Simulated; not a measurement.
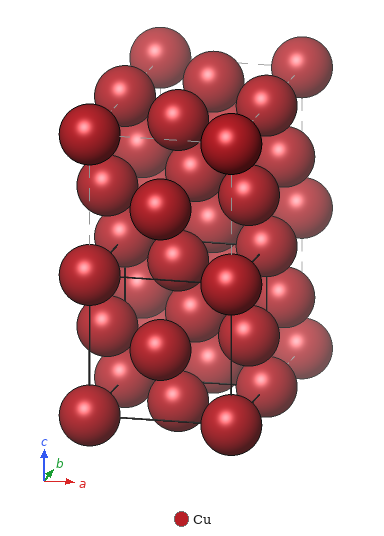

Figure: spheres-only view slightly off an axis. The conventional unit cell (solid box) is repeated to 1×2×2 cells. Cell: a = 3.518 Å, b = 3.518 Å, c = 3.518 Å, α = 90.00°, β = 90.00°, γ = 90.00°.

Describe the crystal.

- The element is copper.
- It belongs to space group Fm-3m (No. 225) and has a face-centred cubic lattice.
- This arrangement goes by the name face-centred cubic (Cu type).
- The cell holds four atoms.
- The coordination shell of Cu holds twelve Cu in a cuboctahedral arrangement at about 2.5 Å.

Provenance: a structure based on an entry of the Materials Project. Earlier steps of the study may have refined or changed the cell and positions. It was run through an electronic-structure code as a DFT input.

Timing: the LDA single point behind this needed 4 s (wall time) on 4 threads of Arm Neoverse N1, with a peak memory of 0.44 GiB. The host was shared, so the time is rough. The program was a development build.
